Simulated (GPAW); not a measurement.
**TaC (Fm-3m): the C K absorption edge**

How does the C K edge of TaC (Fm-3m) move when the bonds are compressed or stretched?

Main program and level: GPAW 26.7.0; X-ray absorption from dipole matrix elements to empty bands, plane-wave PAW LDA, without spin-orbit coupling.

The database entry behind the starting cell differs from later determinations by our own check (0.1 to 0.3 % short, probably kX units), so it need not match the best structure at ambient conditions.

## (1) The structure

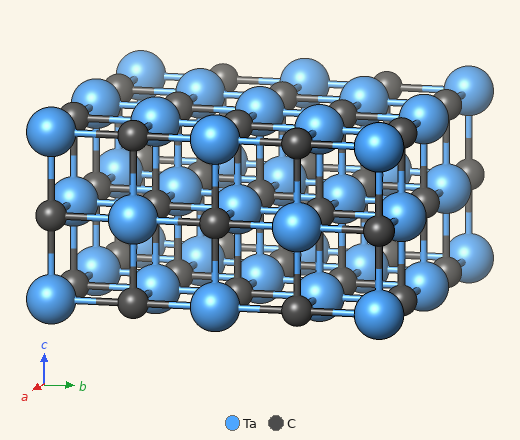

Start, viewed slightly off an axis; tantalum blue, carbon dark grey. 2×2×1 cells are drawn. This picture shows the conventional cell, with its axes. Some periodic images of atoms are drawn too.

Coordinates:

```cif
data_structure
_symmetry_space_group_name_H-M 'Fm-3m'
_symmetry_Int_Tables_number 225
_cell_length_a 4.4460
_cell_length_b 4.4460
_cell_length_c 4.4460
_cell_angle_alpha 90.000
_cell_angle_beta 90.000
_cell_angle_gamma 90.000
_cell_volume 87.88
loop_
_atom_site_label
_atom_site_type_symbol
_atom_site_symmetry_multiplicity
_atom_site_Wyckoff_symbol
_atom_site_fract_x
_atom_site_fract_y
_atom_site_fract_z
_atom_site_occupancy
Ta1 Ta 4 a 0.00000 0.00000 0.00000 1
C1 C 4 b 0.50000 0.00000 0.00000 1
```

## (2) Ground state of the crystal

A plain self-consistent run shows whether there is a gap, which decides the set-up of the core-hole run.

scf.py reads:

```python
import numpy as np
from ase import Atoms
from ase.parallel import parprint, paropen
from gpaw import GPAW, PW, FermiDirac, Mixer, MixerDif, setup_paths
from gpaw.test import gen
setup_paths.insert(0, '.')
gen('C', name='nch1s', xcname='LDA', corehole=(1, 0, 0), write_xml=True)
from gpaw.mpi import world
world.barrier()

atoms = Atoms('TaC',
    cell=[[0, 2.223, 2.223],
     [2.223, 0, 2.223],
     [2.223, 2.223, 0]],
    scaled_positions=[[0, 0, 0],
     [0.5, 0.5, 0.5]],
    pbc=True)
atoms.calc = calc = GPAW(legacy_gpaw=True, mode=PW(430), xc='LDA', setups={1: 'nch1s'},
    kpts={'size': (10, 10, 10), 'gamma': True}, occupations=FermiDirac(0.05),
    charge=0, mixer=Mixer(0.1, 5, 50), maxiter=150,
    convergence={'density': 0.0001}, txt='scf.txt')
energy = atoms.get_potential_energy() + calc.get_reference_energy()
ef = calc.get_fermi_level()
out = dict(energy=energy, fermi=ef, forces=atoms.get_forces().tolist())
parprint(f'all-electron energy {energy:.4f} eV, Fermi level {ef:.4f} eV')
ev = np.array([[calc.get_eigenvalues(k, s) for k in range(len(calc.get_ibz_k_points()))] for s in range(calc.get_number_of_spins())])
out['homo'], out['lumo'], out['counts'] = ev[ev < ef].max(), ev[ev > ef].min(), sorted(set((ev < ef).sum((0, 2)).tolist()))
out['filled'] = (ev[:, 0] < ef).sum(1).tolist()
import json
with paropen('out.json', 'w') as f:
    json.dump(out, f)
```

Launch:

```sh
$ OMP_NUM_THREADS=1 mpirun -n 2 gpaw python scf.py
```

Numbers of over 12 decimals in the logs are rounded to 6 here.

The log of the run:

```text
Input parameters:
  convergence: {density: 0.0001}
  kpts: {gamma: True,
         size: (10, 10, 10)}
  maxiter: 150
  mixer: {backend: pulay,
          beta: 0.1,
          method: separate,
          nmaxold: 5,
          weight: 50}
  mode: {ecut: 430.0,
         name: pw}
  occupations: {fixmagmom: False,
                name: fermi-dirac,
                width: 0.05}
  setups: {1: nch1s}

Initialize ...

[... PAW data sets ...]

Reference energy: -424941.122129  # eV

Spin-paired calculation

[... convergence settings ...]
Symmetries present (total): 48
  [... symmetry matrices ...]

1000 k-points: 10 x 10 x 10 Monkhorst-Pack grid + [1/20,1/20,1/20]
47 k-points in the irreducible part of the Brillouin zone
       k-points in crystal coordinates                weights
   0:     0.00000000    0.00000000    0.00000000          1/1000
   1:     0.10000000    0.10000000    0.00000000          6/1000
   2:     0.10000000    0.10000000    0.10000000          8/1000
   3:     0.20000000    0.10000000    0.10000000         12/1000
   4:     0.20000000    0.20000000    0.00000000          6/1000
   5:     0.20000000    0.20000000    0.10000000         24/1000
   6:     0.20000000    0.20000000    0.20000000          8/1000
   7:     0.30000000    0.20000000    0.10000000         24/1000
   8:     0.30000000    0.20000000    0.20000000         24/1000
   9:     0.30000000    0.30000000    0.00000000          6/1000
          ...
  46:     0.50000000    0.50000000    0.50000000          4/1000

Wave functions: Plane wave expansion
  Cutoff energy: 430.000 eV
  Number of coefficients (min, max): 434, 459
  Pulay-stress correction: 0.000000 eV/Ang^3 (de/decut=0.000000)
  Using FFTW library
  Wavefunction extrapolation:
    Improved wavefunction reuse through dual PAW basis

Occupation numbers: Fermi-Dirac:
  width: 0.0500  # eV

Eigensolver
   Davidson(niter=2)

Densities:
  Coarse grid: 16*16*16 grid
  Fine grid: 32*32*32 grid
  Total Charge: 0.000000

Density mixing:
  Method: separate
  Backend: pulay
  Linear mixing parameter: 0.1
  old densities: 5
  Width of damping distribution: 1.1
  Damping of long wavelength oscillations: 50

[... Hamiltonian set-up ...]
Number of atoms: 2
Number of atomic orbitals: 17
Number of bands in calculation: 15
Number of valence electrons: 17
Bands to converge: occupied

... initialized

Initializing position-dependent things.

Density initialized from atomic densities
Creating initial wave functions:
  15 bands from LCAO basis set

              C

       Ta

Atomic positions and initial magnetic moments

Positions:
   0 Ta     0.000000    0.000000    0.000000    ( 0.0000,  0.0000,  0.0000)
   1 C      2.223000    2.223000    2.223000    ( 0.0000,  0.0000,  0.0000)

Unit cell:
           periodic     x           y           z      points  spacing
  1. axis:    yes    0.000000    2.223000    2.223000    16     0.1604
  2. axis:    yes    2.223000    0.000000    2.223000    16     0.1604
  3. axis:    yes    2.223000    2.223000    0.000000    16     0.1604

  Lengths:   3.143797   3.143797   3.143797
  Angles:   60.000000  60.000000  60.000000

Effective grid spacing dv^(1/3) = 0.1751

iter:   1   -24.421490
iter:   2   -23.352996   -1.24  -0.92
iter:   3   -22.411846   -1.31  -1.05
iter:   4   -22.417995   -2.82  -1.53
iter:   5   -22.425568   -2.29  -1.54
iter:   6   -22.423404c  -3.57  -2.22
iter:   7   -22.425506c  -2.94  -2.58
iter:   8   -22.421598c  -3.56  -2.32
iter:   9   -22.421578c  -4.86  -3.56
iter:  10   -22.421577c  -6.46  -3.81
iter:  11   -22.421577c  -8.03c -4.86c

Converged after 11 iterations.

Dipole moment: (-0.000000, -0.000000, -0.000000) |e|*Ang

Energy contributions relative to reference atoms: (reference = -424941.122129)

Kinetic:        +17.391811
Potential:      -18.314795
External:        +0.000000
XC:             -21.257000
Entropy (-ST):   -0.002280
Local:           -0.240452
SIC:             +0.000000
--------------------------
Free energy:    -22.422717
Extrapolated:   -22.421577

Showing only first 2 kpts
 Kpt  Band  Eigenvalues  Occupancy
  0     6     12.51322    2.00000
  0     7     12.51322    2.00000
  0     8     13.41598    1.99914
  0     9     13.41598    1.99914

  1     6     11.87790    2.00000
  1     7     11.87791    2.00000
  1     8     12.07145    2.00000
  1     9     14.56134    0.00000

Fermi level: 13.80339

No gap
No difference between direct/indirect transitions

Forces in eV/Ang:
  0 Ta   -0.00000   -0.00000    0.00000
  1 C     0.00000    0.00000    0.00000
Scalar-relativistic atomic LDA calculation for C (Carbon, Z=6)
Core hole in 1s state (1s occupation: 2.0)
300 radial gridpoints.
|------------------------------------------------|
|------------------------------------------------|
[... the atom generator's iteration count ...]

Energy contributions:
-------------------------
Kinetic:      +37.233774
XC:            -4.729621
Potential:    -69.944456
-------------------------
Total:        -37.440303

state      eigenvalue         ekin         rmax
-----------------------------------------------
1s^2.0 :    -9.951671    15.733548        0.175
2s^2.0 :    -0.501207     1.649369        1.216
2p^2.0 :    -0.198967     1.233970        1.191
-----------------------------------------------
(units: Bohr and Hartree)

Generating PAW setup
Kinetic energy of the core from tauc = 31.481335
Cutoffs:
rc(s)=1.200
rc(p)=1.200
rc(d)=1.200
rc(vbar)=1.080
rc(comp)=1.200
rc(nct)=1.200

Kinetic energy of the core states: 31.467096
Charge: 0.0
Core electrons: 2.0
Valence electrons: 4.0
Pseudo-core charge: 0.032813
Shape function alpha=6.944
Pseudo-electron charge 4.032078
state    eigenvalue         norm
--------------------------------
2s(2) :    -0.501207     1.045313
*s    :     0.498793
2p(2) :    -0.198967     0.954320
*p    :     0.801033
*d    :     0.000000
--------------------------------

Diagonalizing with gridspacing h=0.050

state   all-electron     PAW
-------------------------------
2s:      -0.501207    -0.501829
2p:      -0.198967    -0.199729
*d:                    0.045938
*f:                    0.074849
-------------------------------
all-electron energy -424963.5437 eV, Fermi level 13.8034 eV
```

Elapsed: 5.6 s, on 2 MPI ranks of Arm Neoverse V1, shared host; peak memory 0.16 GiB; 11 s of CPU time.

The mesh shows no gap, so the system is treated as a metal and the core electron is put at the Fermi level (neutral cell).

## (3) Reference energy of the supercell

The photon energy needs a difference of total energies, so the cell and mesh of the coming hole run are first run without a hole.

scf.py: that of step 2 with these lines changed.

```diff
@@ -10,11 +10,21 @@
 
-atoms = Atoms('TaC',
-    cell=[[0, 2.223, 2.223],
-     [2.223, 0, 2.223],
-     [2.223, 2.223, 0]],
+atoms = Atoms('Ta6C6',
+    cell=[[2.223, 4.446, 2.223],
+     [4.446, -2.223, -2.223],
+     [-2.223, 4.446, -2.223]],
     scaled_positions=[[0, 0, 0],
-     [0.5, 0.5, 0.5]],
+     [0.5, 0.33333333, 0.16666667],
+     [0, 0.66666667, 0.33333333],
+     [0, 0.33333333, 0.66666667],
+     [0.5, 0.66666667, 0.83333333],
+     [0.5, 0, 0.5],
+     [0.75, 0, 0.75],
+     [0.25, 0.33333333, 0.91666667],
+     [0.75, 0.66666667, 0.08333333],
+     [0.75, 0.33333333, 0.41666667],
+     [0.25, 0.66666667, 0.58333333],
+     [0.25, 0, 0.25]],
     pbc=True)
-atoms.calc = calc = GPAW(legacy_gpaw=True, mode=PW(430), xc='LDA', setups={1: 'nch1s'},
-    kpts={'size': (10, 10, 10), 'gamma': True}, occupations=FermiDirac(0.05),
+atoms.calc = calc = GPAW(legacy_gpaw=True, mode=PW(430), xc='LDA', setups={6: 'nch1s'},
+    kpts={'size': (4, 4, 4), 'gamma': True}, occupations=FermiDirac(0.1),
     charge=0, mixer=Mixer(0.1, 5, 50), maxiter=150,
```

The log of the run:

```text
Input parameters:
  convergence: {density: 0.0001}
  kpts: {gamma: True,
         size: (4, 4, 4)}
  maxiter: 150
  mixer: {backend: pulay,
          beta: 0.1,
          method: separate,
          nmaxold: 5,
          weight: 50}
  mode: {ecut: 430.0,
         name: pw}
  occupations: {fixmagmom: False,
                name: fermi-dirac,
                width: 0.1}
  setups: {6: nch1s}

Initialize ...

[...]
2s(2) :    -0.501207     1.045313
*s    :     0.498793
2p(2) :    -0.198967     0.954320
*p    :     0.801033
*d    :     0.000000
--------------------------------

Diagonalizing with gridspacing h=0.050

state   all-electron     PAW
-------------------------------
2s:      -0.501207    -0.501829
2p:      -0.198967    -0.199729
*d:                    0.045938
*f:                    0.074849
-------------------------------
all-electron energy -2549781.2334 eV, Fermi level 13.9083 eV
[key lines of the parts left out:]
Converged after 28 iterations.
Dipole moment: (-0.000000, 0.000000, -0.000000) |e|*Ang
Free energy:   -134.551554
Fermi level: 13.90834
```

It took 2.2 min on 2 MPI ranks; peak memory 0.3 GiB.

Reference energy: -2549781.233 eV with the cores included.

(Part 1 of 3 ends here.)

[Banner, clock and machine lines of the logs are left out without a mark of their own.]

[Logs are printed without paths, hosts, clocks, repeated set-up lines and the standing remarks that a program may print on its own settings, such as how far it seeks lower states.]

[Hosts, paths, dates, database ids (printed as entryN), source tags and the programs' standing remarks are cut or masked in the printed files.]

[Lists of maxima count a maximum above −3 eV only where it reaches 4 % of the highest in the window and stands out from its surroundings by 2 % of it (1.5 % where it reaches 55 %); shoulders and weaker maxima are passed over, and of the rest the first, up to two pre-edge ones and the few strongest are named.]
